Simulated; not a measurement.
## C2H4Si2: single-point calculation

C2H4Si2, SMILES C=[si]1c[siH]1, computed with RKS r2SCAN-D4/def2-TZVPP.

The geometry is a minimum found at another level. The geometry comes from this level: PBE0-D4/def2-TZVP.

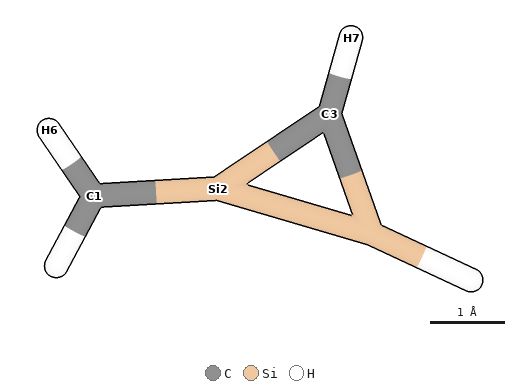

*The input geometry (stick view, seen on its broad side; atoms are numbered from 1 in the order of the input).*

Bond lengths as drawn: C–H 1.08 Å, C–Si 1.69 to 1.82 Å, H–Si 1.49 Å and Si–Si 2.18 Å.

**The input**
```yaml
crystal:
  periodic: [false, false, false]
  atoms:
    - {symbol: C, position_ang: [-0.721844, 1.808594, -0.580059]}
    - {symbol: Si, position_ang: [-0.188530, 0.275639, -0.097836]}
    - {symbol: C, position_ang: [1.178366, -0.832305, 0.371833]}
    - {symbol: Si, position_ang: [-0.237367, -1.826466, 0.466663]}
    - {symbol: H, position_ang: [-1.768928, 2.007571, -0.764598]}
    - {symbol: H, position_ang: [-0.022188, 2.624788, -0.713732]}
    - {symbol: H, position_ang: [2.253767, -0.806049, 0.497163]}
    - {symbol: H, position_ang: [-0.493276, -3.251762, 0.820556]}
basis:
  gaussian: {orbitals: def2-TZVPP}
hamiltonian: {xc: r2scan, dispersion: d4}
```

Run on 2 threads of Arm Neoverse V2, 95 GiB of memory available, shared host.

Command:
```bash
dft run in.yaml --threads 2 --pin off --events-out ev --progress --plain --max-ram 4352MiB
```

**What the program printed**
```
Functional definition: r2SCAN
  name "r2SCAN"
  cite "Furness, Kaplan, Ning, Perdew & Sun, J. Phys. Chem. Lett. 11, 8208 (2020) doi:10.1021/acs.jpclett.0c02405"
  cite "Furness, Kaplan, Ning, Perdew & Sun, J. Phys. Chem. Lett. 11, 9248 (2020) doi:10.1021/acs.jpclett.0c03077"
  parent r2scan
  parameter k0 = 0.174
  parameter k1 = 0.065
  parameter a1 = 4.9479
  exchange = r2scan_x(k0 = k0, k1 = k1, a1 = a1)
  correlation = r2scan_c
1172 factors; their error is unknown
mean field evaluation 1: about -17868.9133 eV, gradient 9.0e1 eV
mean field evaluation 2: about -17779.5920 eV, gradient 1.7e2 eV
mean field evaluation 4: about -17886.5406 eV, gradient 2.7e1 eV
mean field evaluation 8: about -17889.1100 eV, gradient 5.1e-1 eV
mean field evaluation 16: about -17889.0743 eV, gradient 1.7e-4 eV
mean field -17889.07430185 eV, -657.4113549430 hartree, gradient 2.4e-5 eV, S^2 0.000000; 0 other end points of the search recorded, 0 dependent functions left out
reference -17889.07431388 eV, -657.4113553849 hartree; 22, 22 occupied and 180, 180 virtual orbitals, 1172 factors
Total energy: -17889.12229475 eV, -657.4131186494 hartree
```

**Key numbers**

```json
{"quantity": "outcome", "value": "converged"}
{"quantity": "total energy", "value": "−17889.1223 eV"}
{"quantity": "mean-field energy", "value": "−17889.0743 eV"}
{"quantity": "dispersion energy", "value": "−0.0480 eV"}
{"quantity": "SCF solution under orbital rotations", "value": "stable"}
{"quantity": "wall time", "value": "5 s (CPU time 9.5 s)"}
{"quantity": "peak memory", "value": "0.24 GiB"}
```
